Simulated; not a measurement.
# C: interstitial O, part 2 of 3

What does interstitial O do to the electrons of C (Fmmm host)? The defect is relaxed in a supercell and its densities are compared with the perfect crystal's.

DFT PBE, scalar-relativistic, plane waves, PAW. Earlier steps stand in the parts before.

**3. Relaxing the defect cell**

Atoms within 3.2 Å of the site are nudged at random by about 0.03 Å, and the nearest get small starting moments, so that symmetry and spin can break.

Input file input.yaml:

```yaml
crystal:
  lattice:
    - [0.0, -4.254, -6.696]
    - [-4.912, 4.254, -6.696]
    - [4.912, 4.254, -6.696]
  atoms:
    - { symbol: C, position: [0.666665, 0.791668, 0.041668] }
    - { symbol: C, position: [0.416665, 0.791668, 0.291668] }
    - { symbol: C, position: [0.166665, 0.791668, 0.541668] }
    - { symbol: C, position: [0.916665, 0.791668, 0.791668] }
    - { symbol: C, position: [0.416664, 0.541667, 0.041668] }
    - { symbol: C, position: [0.166664, 0.541667, 0.291668] }
    - { symbol: C, position: [0.9102671494, 0.5394548424, 0.5421225272] }
    - { symbol: C, position: [0.6727204336, 0.54885179, 0.7877144284] }
    - { symbol: C, position: [0.1684528883, 0.2950198617, 0.0381235147] }
    - { symbol: C, position: [0.916665, 0.291668, 0.291668] }
    - { symbol: C, position: [0.666665, 0.291668, 0.541668] }
    - { symbol: C, position: [0.4140717812, 0.2931421555, 0.7900050266] }
    - { symbol: C, position: [0.916665, 0.041668, 0.041668] }
    - { symbol: C, position: [0.666665, 0.041668, 0.291668] }
    - { symbol: C, position: [0.416665, 0.041668, 0.541668] }
    - { symbol: C, position: [0.168018502, 0.0399875551, 0.7936469227] }
    - { symbol: C, position: [0.166665, 0.791668, 0.041668] }
    - { symbol: C, position: [0.916665, 0.791668, 0.291668] }
    - { symbol: C, position: [0.666665, 0.791668, 0.541668] }
    - { symbol: C, position: [0.416665, 0.791668, 0.791668] }
    - { symbol: C, position: [0.9137666894, 0.5468134334, 0.0397567258] }
    - { symbol: C, position: [0.666664, 0.541667, 0.291668] }
    - { symbol: C, position: [0.4132400458, 0.5420556208, 0.5459636854] }
    - { symbol: C, position: [0.1677170081, 0.5478087479, 0.7889150094], spin: 0.5 }
    - { symbol: C, position: [0.666665, 0.291668, 0.041668] }
    - { symbol: C, position: [0.416665, 0.291668, 0.291668] }
    - { symbol: C, position: [0.1649730432, 0.2929265213, 0.5406044442] }
    - { symbol: C, position: [0.9265190145, 0.2924013366, 0.7864360352], spin: 0.5 }
    - { symbol: C, position: [0.416665, 0.041668, 0.041668] }
    - { symbol: C, position: [0.166665, 0.041668, 0.291668] }
    - { symbol: C, position: [0.916665, 0.041668, 0.541668] }
    - { symbol: C, position: [0.666665, 0.041668, 0.791668] }
    - { symbol: C, position: [0.333335, 0.958332, 0.208332] }
    - { symbol: C, position: [0.083334, 0.958332, 0.458333] }
    - { symbol: C, position: [0.833335, 0.958332, 0.708332] }
    - { symbol: C, position: [0.583335, 0.958332, 0.958332] }
    - { symbol: C, position: [0.083335, 0.708332, 0.208332] }
    - { symbol: C, position: [0.833334, 0.708332, 0.458333] }
    - { symbol: C, position: [0.583335, 0.708332, 0.708332] }
    - { symbol: C, position: [0.333335, 0.708332, 0.958332] }
    - { symbol: C, position: [0.833335, 0.458332, 0.208332] }
    - { symbol: C, position: [0.583334, 0.458332, 0.458333] }
    - { symbol: C, position: [0.3328328452, 0.4529993127, 0.7102329691], spin: 0.5 }
    - { symbol: C, position: [0.0863764514, 0.4633032558, 0.9598904901] }
    - { symbol: C, position: [0.583335, 0.208332, 0.208332] }
    - { symbol: C, position: [0.333334, 0.208332, 0.458333] }
    - { symbol: C, position: [0.0913477036, 0.2105110592, 0.7075614938] }
    - { symbol: C, position: [0.8325242458, 0.2094816705, 0.9553336] }
    - { symbol: C, position: [0.833335, 0.958332, 0.208332] }
    - { symbol: C, position: [0.583334, 0.958332, 0.458333] }
    - { symbol: C, position: [0.333335, 0.958332, 0.708332] }
    - { symbol: C, position: [0.083335, 0.958332, 0.958332] }
    - { symbol: C, position: [0.583335, 0.708332, 0.208332] }
    - { symbol: C, position: [0.333334, 0.708332, 0.458333] }
    - { symbol: C, position: [0.0852479016, 0.7076730842, 0.705568213] }
    - { symbol: C, position: [0.833335, 0.708332, 0.958332] }
    - { symbol: C, position: [0.333335, 0.458332, 0.208332] }
    - { symbol: C, position: [0.0793221957, 0.4582592068, 0.4510372088] }
    - { symbol: C, position: [0.8305427133, 0.4612208596, 0.7065928922], spin: 0.5 }
    - { symbol: C, position: [0.583335, 0.458332, 0.958332] }
    - { symbol: C, position: [0.083335, 0.208332, 0.208332] }
    - { symbol: C, position: [0.833334, 0.208332, 0.458333] }
    - { symbol: C, position: [0.583335, 0.208332, 0.708332] }
    - { symbol: C, position: [0.3381452699, 0.2050551718, 0.9648510075] }
    - { symbol: O, position: [0.0846108817, 0.4235289102, 0.7546341137], spin: 0.5 }
magnetization:
  spin_polarized: true
basis:
  ecutwfc: 420
  fft_grid_basis: typed
kpoints:
  mp_grid: { grid: [2, 2, 2] }
hamiltonian:
  xc: pbe
  pseudopotentials: { kind: paw }
scf:
  occupations: { method: gaussian, width: 0.05 }
output:
  forces: true
  stress: false
  eigenvalues: false
  bader: false
  write_density: false
  volumetric_format: npy
  populations: true
relax:
  adjacent_minimum: "off"
  max_steps: 30
  f_tol: 0.05
```

On the command line:

```
> dft run input.yaml --threads 4 --pin off --max-ram 10240MiB --backend cpu --events-out ev --progress --plain --runs-dir out
```

Log:

```text
settings of this run that can trade accuracy for cost: output.eigenvalues: false. Do not mix this run's numbers with those of runs without the same settings; the input reference describes each key
Warning: RAYON_NUM_THREADS=4 ignored (pool sized by the plan → 4); use --threads N
Engine: dft, x86_64-unknown-linux-gnu
Pseudopotentials: kind: paw
Pseudopotential: C, paw, valence charge 4, recommended cutoff 420 eV (normal), C.paw
Pseudopotential: O, paw, valence charge 6, recommended cutoff 420 eV (normal), O.paw
Functional definition: PBE
  parameter kappa = 0.804
  parameter beta = 0.06672455060314922
  exchange = pbe_x(kappa = kappa, mu = beta*pi^2/3)
  correlation = pbe_c(beta = beta)
Crystal: 65 atoms, lattice volume = 559.669 Å³
Basis set: ecut = 420 eV, 10989 PW (Γ), exchange–correlation on 108×128×128 points (8 copies of the dense FFT grid, shifted against one another)
Bands: 198, of which v1, the nominal top of the filled ones, is band 131 counted from 1 (130 counted from 0)
Symmetry: 1 space group operations
Space group: P1 (ITA 1), of the structure as read, at distance tolerance 8.2e-5 Å
Magnetic group: BNS 1.1 (UNI 1), of the structure as read, at distance tolerance 8.2e-5 Å
k-points: 8
Non-local potential: C, projectors of the file, l = 0: 2, l = 1: 2, l = 2: 1
Non-local potential: O, projectors of the file, l = 0: 2, l = 1: 2, l = 2: 1
PAW form: soft (Blöchl's): semilocal exchange-correlation on the pseudo side does not see the compensation charge
PAW one-centre angular grid: C, 110 points (default); XC on 64 Gauss nodes
PAW one-centre angular grid: O, 110 points (default); XC on 64 Gauss nodes
Initial density: superposition of atomic densities (chi_scale 0.1, normalization cell, long waves kept (reshape's long-wave potential 0.44 eV rms))
Starting moments: Σ|m| = 2.5 μB on 5 of 65 sites
Initial wavefunctions: pseudopotential atomic-orbital guess
Functional: x = pbe(κ = 0.804, μ = 0.2195149727645171), c = pbe(β = 0.06672455060314922)
SCF iter   1: F=—  HF=-16661.302685 eV  |F-HF|=—  |Δ(HF+E_count)|=         —  Δρ=8.48e-2 (↑8.48e-2 ↓8.04e-2)  dr2=2.08e2  dr2_m=4.27e-1  M=0.358 μB ∫|m|=0.629 μB  β_m=0.30  ethr=3.10e-3  ⟨swp⟩=6.1  Hψ=14261  notcnv=0  defer=473
preconditioner: auto → Kerker (q_TF=auto, 2.404 Å⁻¹)  [metal: Δε(μ)=0.016 eV  Ē_g=16.343 eV  σ=0.050 eV  W_gap=0.18  n_scr=132 (ndim 8)  ℏωp=25.4 eV  f_vac=0.000  D(μ)=13.63/eV (n_scr^D=92)]
spin=Collinear: Kerker preconditioning applied to the charge; magnetization (m = ρ↑ − ρ↓) channel mixes plain (no charge-response kernel on spin).
SCF iter   2: F=—  HF=-16641.815038 eV  |F-HF|=—  |Δ(HF+E_count)|=    1.95e1  Δρ=5.68e-2 (↑5.32e-2 ↓5.68e-2)  dr2=5.83e1  dr2_m=2.53e-1  M=0.000 μB ∫|m|=0.470 μB  β_m=0.30  ethr=3.10e-3  ⟨swp⟩=4.0  Hψ=6349  notcnv=0  defer=938
preconditioner: auto → Resta (q_TF=auto, 2.404 Å⁻¹)  ε∞=3.4  [insulator: Δε(μ)=0.204 eV  Ē_g=16.252 eV  σ=0.050 eV  W_gap=1.00  n_scr=132 (ndim 8)  ℏωp=25.4 eV  f_vac=0.000  D(μ)=0.04/eV (n_scr^D=0)  ε∞_Penn≈3.4]
spin=Collinear: Resta preconditioning applied to the charge; magnetization (m = ρ↑ − ρ↓) channel mixes plain (no charge-response kernel on spin).
SCF iter   3: F=—  HF=-16630.138133 eV  |F-HF|=—  |Δ(HF+E_count)|=    1.17e1  Δρ=3.66e-2 (↑3.55e-2 ↓3.66e-2)  dr2=2.74e1  dr2_m=1.32e-1  M=0.002 μB ∫|m|=0.393 μB  β_m=0.30  ethr=3.10e-3  ⟨swp⟩=2.8  Hψ=5845  notcnv=0  defer=992
SCF iter   4: F=—  HF=-16619.588573 eV  |F-HF|=—  |Δ(HF+E_count)|=    1.05e1  Δρ=1.47e-2 (↑1.47e-2 ↓1.25e-2)  dr2=4.93e0  dr2_m=6.28e-2  M=0.072 μB ∫|m|=0.320 μB  β_m=0.30  ethr=3.10e-3  ⟨swp⟩=3.1  Hψ=4790  notcnv=0  defer=992
SCF iter   5: F=—  HF=-16619.129967 eV  |F-HF|=—  |Δ(HF+E_count)|=   4.59e-1  Δρ=5.81e-3 (↑5.49e-3 ↓5.81e-3)  dr2=3.58e-1  dr2_m=4.48e-2  M=0.002 μB ∫|m|=0.234 μB  β_m=0.30  ethr=1.88e-3  ⟨swp⟩=2.4  Hψ=3967  notcnv=0  defer=982
[... 160 lines left out ...]
    - { symbol: C, position: [0.29673577600625817, 0.4712051682646889, 0.7218598869141031] }
    - { symbol: C, position: [0.0506825268801937, 0.4785250076954084, 0.9860870812160385] }
    - { symbol: C, position: [0.6197241903408046, 0.18927607266734206, 0.1896388462508974] }
    - { symbol: C, position: [0.3673089650121006, 0.18833619161249676, 0.438834148842284] }
    - { symbol: C, position: [0.10947904791580704, 0.18415668514351444, 0.6850020130508541] }
    - { symbol: C, position: [0.862819422497823, 0.1857787613468681, 0.9361785125997196] }
    - { symbol: C, position: [0.8695986314598781, 0.9391692684677337, 0.18970191013219834] }
    - { symbol: C, position: [0.6197275841742678, 0.9391376519226653, 0.43977174474096437] }
    - { symbol: C, position: [0.36924237756919376, 0.9390826693147798, 0.689526427470028] }
    - { symbol: C, position: [0.11850204008448229, 0.9386656985369186, 0.9391508080665949] }
    - { symbol: C, position: [0.550277601144431, 0.7285610221533882, 0.22901927751839282] }
    - { symbol: C, position: [0.3021328561873944, 0.7286759192998611, 0.47908562162080925] }
    - { symbol: C, position: [0.05071507018199406, 0.7354357407319561, 0.729186742861738] }
    - { symbol: C, position: [0.8020949907434602, 0.7301232558579049, 0.9807741238746861] }
    - { symbol: C, position: [0.3692756200626328, 0.438955791709533, 0.18961388096197115] }
    - { symbol: C, position: [0.10949480153938185, 0.43447494236916173, 0.4346760791164622] }
    - { symbol: C, position: [0.8520258960003263, 0.4308701933795612, 0.6813178759373677] }
    - { symbol: C, position: [0.6155711030761124, 0.43704552803770536, 0.9376644816496786] }
    - { symbol: C, position: [0.04845400297923874, 0.2278679524625949, 0.2292914637966859] }
    - { symbol: C, position: [0.7970096433418503, 0.22784094753381867, 0.47849181140457675] }
    - { symbol: C, position: [0.5541344708565269, 0.2284818465826584, 0.731105864974291] }
    - { symbol: C, position: [0.30212391961603097, 0.22847354684081603, 0.9793214236443212] }
    - { symbol: O, position: [0.11763520433161323, 0.4692713536072056, 0.7200196293527432] }
--- Löwdin populations: 65 sites ---
  site symbol       q [e]    m [muB]
     0      C      3.9567     0.0000
     1      C      3.9576     0.0000
     2      C      3.9607     0.0000
     3      C      3.9613     0.0000
     4      C      3.9708     0.0000
     5      C      3.9684     0.0000
     6      C      3.9506    -0.0000
     7      C      3.9721     0.0000
     8      C      3.9607     0.0000
     9      C      3.9601     0.0000
    10      C      3.9658     0.0000
    11      C      3.9651     0.0000
    12      C      3.9699     0.0000
    13      C      3.9700     0.0000
    14      C      3.9701     0.0000
    15      C      3.9683     0.0000
    16      C      3.9701     0.0000
    17      C      3.9699     0.0000
    18      C      3.9697     0.0000
    19      C      3.9708     0.0000
    20      C      3.9613     0.0000
    21      C      3.9572     0.0000
    22      C      3.9651     0.0000
    23      C      3.7720     0.0000
    24      C      3.9697     0.0000
    25      C      3.9701     0.0000
    26      C      3.9699     0.0000
    27      C      3.9506     0.0000
    28      C      3.9576     0.0000
    29      C      3.9604     0.0000
    30      C      3.9601     0.0000
    31      C      3.9572     0.0000
    32      C      3.9738    -0.0000
    33      C      3.9665    -0.0000
    34      C      3.9652    -0.0000
    35      C      3.9692    -0.0000
    36      C      3.9637    -0.0000
    37      C      3.9618     0.0000
    38      C      3.9644    -0.0000
    39      C      3.9679    -0.0000
    40      C      3.9652    -0.0000
    41      C      3.9695    -0.0000
    42      C      3.7756    -0.0000
    43      C      3.9790    -0.0000
    44      C      3.9630    -0.0000
    45      C      3.9630    -0.0000
    46      C      3.9587    -0.0000
    47      C      3.9618    -0.0000
    48      C      3.9628    -0.0000
    49      C      3.9630    -0.0000
    50      C      3.9632    -0.0000
    51      C      3.9637    -0.0000
    52      C      3.9692    -0.0000
    53      C      3.9686    -0.0000
    54      C      3.9791    -0.0000
    55      C      3.9794    -0.0000
    56      C      3.9631    -0.0000
    57      C      3.9587    -0.0000
    58      C      3.9439    -0.0000
    59      C      3.9644    -0.0000
    60      C      3.9665    -0.0000
    61      C      3.9670    -0.0000
    62      C      3.9695    -0.0000
    63      C      3.9686    -0.0000
    64      O      6.3278    -0.0000
  spilling = 0.008754 (of n_electrons = 262.000000)
settings of this run that can trade accuracy for cost: output.eigenvalues: false. Do not mix this run's numbers with those of runs without the same settings; the input reference describes each key
```

Wall time 2.1 min (4 threads of AMD EPYC 9R45 (Zen 5), shared host); peak memory 3.3 GiB.

| step | energy from step 1 (eV) | largest force component (eV/Å) |
| --- | --- | --- |
| 1 | 0.000 | 3.651 |
| 2 | -1.246 | 1.774 |
| 3 | -1.489 | 1.789 |
| 4 | -1.845 | 1.840 |
| 5 | -2.046 | 1.380 |
| 6 | -2.546 | 1.447 |
| 7 | -2.782 | 1.132 |
| 8 | -2.936 | 0.211 |
| 9 | -2.950 | 0.123 |
| 10 | -2.950 | 0.133 |
| 11 | -2.950 | 0.123 |
| 12 | -2.950 | 0.133 |
| 13 | -2.954 | 0.042 |

**4. The neutral defect**

Input file input.yaml:

```yaml
crystal:
  lattice:
    - [0.0, -4.254, -6.696]
    - [-4.912, 4.254, -6.696]
    - [4.912, 4.254, -6.696]
  atoms:
    - { symbol: C, position: [0.6340036156, 0.8116193963, 0.0622714857] }
    - { symbol: C, position: [0.3833117688, 0.8121112482, 0.3118499968] }
    - { symbol: C, position: [0.1330542364, 0.8129763349, 0.5636495015] }
    - { symbol: C, position: [0.8865081358, 0.8152692347, 0.8141208124] }
    - { symbol: C, position: [0.4528464343, 0.5222962754, 0.0229376077] }
    - { symbol: C, position: [0.1996826255, 0.5209229818, 0.2717156759] }
    - { symbol: C, position: [0.9382769453, 0.5157073197, 0.5156411514] }
    - { symbol: C, position: [0.6939599439, 0.5178638784, 0.7683783936] }
    - { symbol: C, position: [0.1330001763, 0.3130241154, 0.063661076] }
    - { symbol: C, position: [0.8815718835, 0.3113940933, 0.3121500175] }
    - { symbol: C, position: [0.6343927641, 0.3119805897, 0.5626296229] }
    - { symbol: C, position: [0.3905867384, 0.3083513939, 0.8164320819] }
    - { symbol: C, position: [0.9510943748, 0.0216410192, 0.0219951766] }
    - { symbol: C, position: [0.7033992678, 0.022659351, 0.2731805496] }
    - { symbol: C, position: [0.45264179, 0.0224218408, 0.5229373891] }
    - { symbol: C, position: [0.1996611199, 0.0211606676, 0.7714703912] }
    - { symbol: C, position: [0.203658231, 0.7728399872, 0.0233852536] }
    - { symbol: C, position: [0.951090067, 0.7714804401, 0.272187508] }
    - { symbol: C, position: [0.6995121404, 0.7708244185, 0.5212426525] }
    - { symbol: C, position: [0.4528099969, 0.7724069562, 0.7728517695] }
    - { symbol: C, position: [0.8864940828, 0.5634272942, 0.0659224518] }
    - { symbol: C, position: [0.6350124008, 0.5629367421, 0.3123522196] }
    - { symbol: C, position: [0.3905586149, 0.5657719615, 0.5590094447] }
    - { symbol: C, position: [0.1185736761, 0.5596076193, 0.8102403745], spin: 0.2 }
    - { symbol: C, position: [0.6995245683, 0.2707374242, 0.0213684253] }
    - { symbol: C, position: [0.4526587789, 0.2724249951, 0.272935175] }
    - { symbol: C, position: [0.194884624, 0.2686586892, 0.5191505828] }
    - { symbol: C, position: [0.9383087464, 0.265100758, 0.7662184195], spin: 0.2 }
    - { symbol: C, position: [0.3833165675, 0.0611903599, 0.0627679006] }
    - { symbol: C, position: [0.1312544329, 0.0612086822, 0.3118654665] }
    - { symbol: C, position: [0.8815659885, 0.0614859788, 0.5620295849] }
    - { symbol: C, position: [0.6350068305, 0.0616931289, 0.813579918] }
    - { symbol: C, position: [0.2988626538, 0.9778780179, 0.2285414537] }
    - { symbol: C, position: [0.0484874406, 0.9786193501, 0.4785046166] }
    - { symbol: C, position: [0.8008560152, 0.9797761929, 0.7294305301] }
    - { symbol: C, position: [0.5503110875, 0.9783489258, 0.9792214296] }
    - { symbol: C, position: [0.1185232111, 0.6886251256, 0.1892081655] }
    - { symbol: C, position: [0.8627982209, 0.6856406251, 0.4363261881] }
    - { symbol: C, position: [0.6155737372, 0.6871069939, 0.68756461] }
    - { symbol: C, position: [0.3699622253, 0.6893098147, 0.9398561051] }
    - { symbol: C, position: [0.8008461585, 0.4787650116, 0.2304211079] }
    - { symbol: C, position: [0.5541487043, 0.4804789467, 0.4791393686] }
    - { symbol: C, position: [0.296735776, 0.4712051683, 0.7218598869], spin: 0.2 }
    - { symbol: C, position: [0.0506825269, 0.4785250077, 0.9860870812] }
    - { symbol: C, position: [0.6197241903, 0.1892760727, 0.1896388463] }
    - { symbol: C, position: [0.367308965, 0.1883361916, 0.4388341488] }
    - { symbol: C, position: [0.1094790479, 0.1841566851, 0.6850020131] }
    - { symbol: C, position: [0.8628194225, 0.1857787613, 0.9361785126] }
    - { symbol: C, position: [0.8695986315, 0.9391692685, 0.1897019101] }
    - { symbol: C, position: [0.6197275842, 0.9391376519, 0.4397717447] }
    - { symbol: C, position: [0.3692423776, 0.9390826693, 0.6895264275] }
    - { symbol: C, position: [0.1185020401, 0.9386656985, 0.9391508081] }
    - { symbol: C, position: [0.5502776011, 0.7285610222, 0.2290192775] }
    - { symbol: C, position: [0.3021328562, 0.7286759193, 0.4790856216] }
    - { symbol: C, position: [0.0507150702, 0.7354357407, 0.7291867429] }
    - { symbol: C, position: [0.8020949907, 0.7301232559, 0.9807741239] }
    - { symbol: C, position: [0.3692756201, 0.4389557917, 0.189613881] }
    - { symbol: C, position: [0.1094948015, 0.4344749424, 0.4346760791] }
    - { symbol: C, position: [0.852025896, 0.4308701934, 0.6813178759], spin: 0.2 }
    - { symbol: C, position: [0.6155711031, 0.437045528, 0.9376644816] }
    - { symbol: C, position: [0.048454003, 0.2278679525, 0.2292914638] }
    - { symbol: C, position: [0.7970096433, 0.2278409475, 0.4784918114] }
    - { symbol: C, position: [0.5541344709, 0.2284818466, 0.731105865] }
    - { symbol: C, position: [0.3021239196, 0.2284735468, 0.9793214236] }
    - { symbol: O, position: [0.1176352043, 0.4692713536, 0.7200196294], spin: 0.2 }
magnetization:
  spin_polarized: true
basis:
  ecutwfc: 420
  fft_grid_basis: typed
kpoints:
  mp_grid: { grid: [2, 2, 2] }
hamiltonian:
  xc: pbe
  pseudopotentials: { kind: paw }
scf:
  occupations: { method: gaussian, width: 0.05 }
output:
  forces: true
  stress: false
  eigenvalues: true
  bader: true
  write_density: true
  volumetric_format: npy
  populations: true
```

On the command line:

```
> dft run input.yaml --threads 4 --pin off --max-ram 10240MiB --backend cpu --events-out ev --progress --plain --runs-dir out
```

Log, cut to the lines that bear on the results:

```text
Warning: RAYON_NUM_THREADS=4 ignored (pool sized by the plan → 4); use --threads N
[...]
Pseudopotentials: kind: paw
Pseudopotential: C, paw, valence charge 4, recommended cutoff 420 eV (normal), C.paw
Pseudopotential: O, paw, valence charge 6, recommended cutoff 420 eV (normal), O.paw
Functional definition: PBE
[...]
Crystal: 65 atoms, lattice volume = 559.669 Å³
Basis set: ecut = 420 eV, 10989 PW (Γ), exchange–correlation on 108×128×128 points (8 copies of the dense FFT grid, shifted against one another)
[...]
WARN: the starting moments were not kept: the SCF closed with an absolute magnetisation of 6.2e-5 μB, where they sum to 1 μB in size (5 sites). That is at most 0.1 of that sum. Measured as dr2_m measures the in/out step, that magnetisation stands 6.7e-11 eV from none, at or under the [...]
    51      C     -0.0014     0.0003     0.0000
    52      C      0.0027     0.0006     0.0000
    53      C      0.0096     0.0010     0.0000
    54      C      0.0121     0.0025     0.0000
    55      C     -0.0014     0.0011     0.0000
    56      C     -0.0019     0.0004     0.0000
    57      C      0.0068     0.0002     0.0000
    58      C      0.0250     0.0003     0.0000
    59      C     -0.0053     0.0006     0.0000
    60      C      0.0041     0.0006     0.0000
    61      C      0.0047     0.0006     0.0000
    62      C      0.0072     0.0009     0.0000
    63      C      0.0095     0.0010     0.0000
    64      O     -0.8769     0.0034     0.0000
  estimated error of the sums over rays = 4.2e-4 e
```

It took 3.1 min on 4 threads of AMD EPYC 9R45 (Zen 5), shared host; peak memory 3.2 GiB.

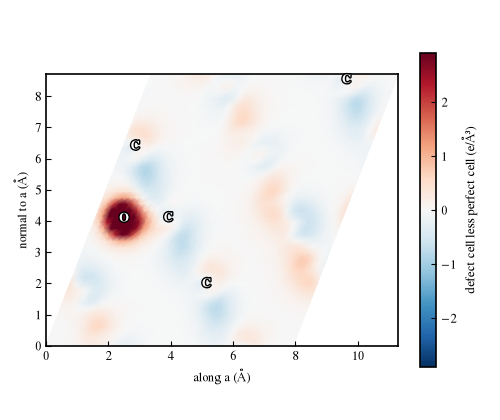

Density of the defect cell less that of the perfect one in a lattice plane of the grid's cell (edges 7.93 and 9.33 Å, at 0.729 of the third edge), which holds C and O; moved atoms show as pairs of gain and loss.

(Part 2 of 3 ends here.)
